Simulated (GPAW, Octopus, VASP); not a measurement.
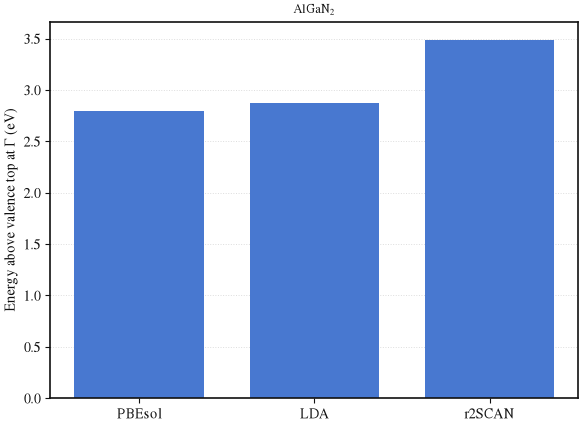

Lowest conduction level at Γ, counted from the valence-band top at Γ, by several methods on one cell of AlGaN2, space group P-4m2 (No. 115), 4 atoms in the cell; a = 3.141 Å, c = 4.424 Å (tetragonal axes). All runs are without spin-orbit coupling and carry no moments.

Question: How do the methods rank at Γ?

Answer: From low to high: PBEsol 2.80, LDA 2.87, r2SCAN 3.49 eV. Too close to rank are PBEsol against LDA (different programs, potentials, meshes and cutoffs).

```
method  program  Γ (eV)
PBEsol  Octopus    2.80
   LDA     VASP    2.87
r2SCAN     GPAW    3.49
```

Settings. PBEsol: pseudodojo_pbesol (PseudoDojo 0.4, PBEsol), 9×9×6 k mesh, Fermi-Dirac smearing of 0.05 eV (Octopus 16.4). LDA: VASP PAW LDA potentials, release 64 (Ga_d, Al, N), 10×10×6 k mesh, 520 eV cutoff, Gaussian smearing of 0.02 eV (VASP 6.6.1). r2SCAN: GPAW PAW data sets (gpaw-data 1.2.1), 7×7×5 k mesh, 800 eV cutoff, Fermi-Dirac smearing of 0.05 eV (GPAW).

The runs come from different programs and meshes, which adds differences of its own. LDA, GGA and most meta-GGA functionals understate gaps. The cell comes from a database of computed structures, and whether it is the stable form of this composition wasn't checked. r2SCAN: the PAW data sets were made with another functional. r2SCAN: the potentials hold the d shell of Ga in the core, which widens gaps.

Wall-clock times with 4 atoms in the input: r2SCAN band structure in GPAW, 3 min on one thread of Arm Neoverse V1. The hosts were shared, so the times are rough.
